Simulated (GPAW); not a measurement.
# Spectral function of monolayer ZrHBr

A single sheet of ZrHBr, cut from the crystal (space group P3̄m1), with relaxed atoms (a = 3.451 Å in the plane). On the left, the states along lines of the zone; on the right, cuts at fixed wave vector, each scaled to its own maximum. Calculated in GPAW with the LDA functional (a plane-wave cutoff of 500 eV and 12 × 12 × 1 k-points). Zero is the Fermi level.

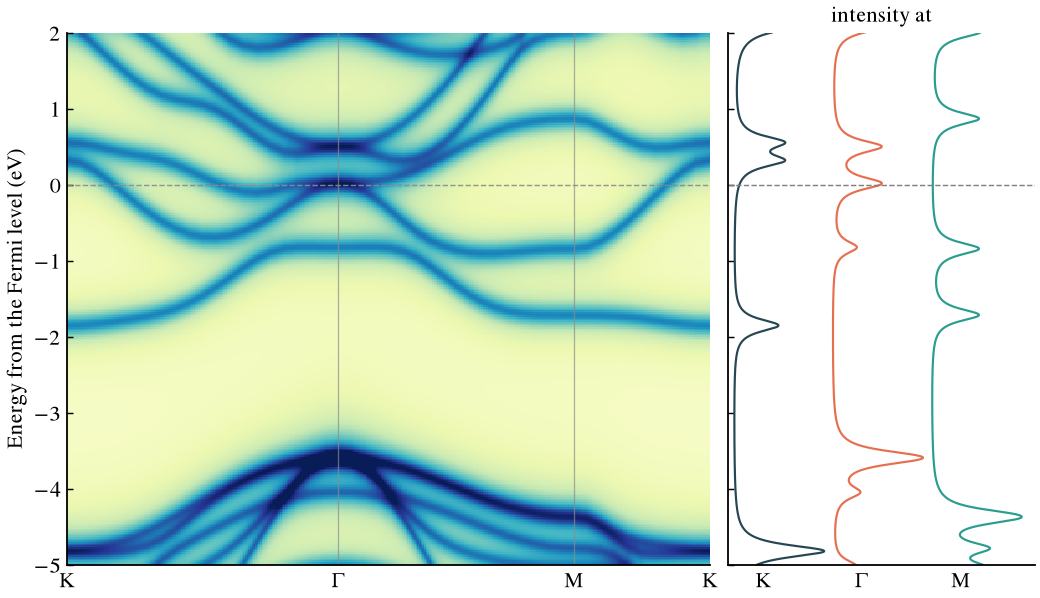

**At which energies does the curve at M peak, counting down from zero?** At −0.85 and −1.72 eV (and deeper ones).

**Is this a metal or does it have a gap?** Bands cross the Fermi level on this path, so the sheet is a metal in this calculation.

For this picture levels are drawn 200 meV wide (full width at half height), and joined by number between the computed points, so a crossing can look like a narrow gap; dark means much weight. The map holds no matrix elements and no lifetime beyond the drawn width, so a measured spectrum would differ in brightness. Photoemission itself sees only the part below zero. Whether ZrHBr takes this crystal structure at room conditions isn't tested here. The run leaves spins out, which could split the bands at the Fermi level. Spin–orbit coupling is left out.

The run (GPAW, SCF and bands, LDA, ZrHBr, 6 atoms, k-mesh 12×12×1, cutoff 500 eV) took 91 s on 4 MPI ranks of Intel Xeon Platinum 8488C (Sapphire Rapids), shared host.
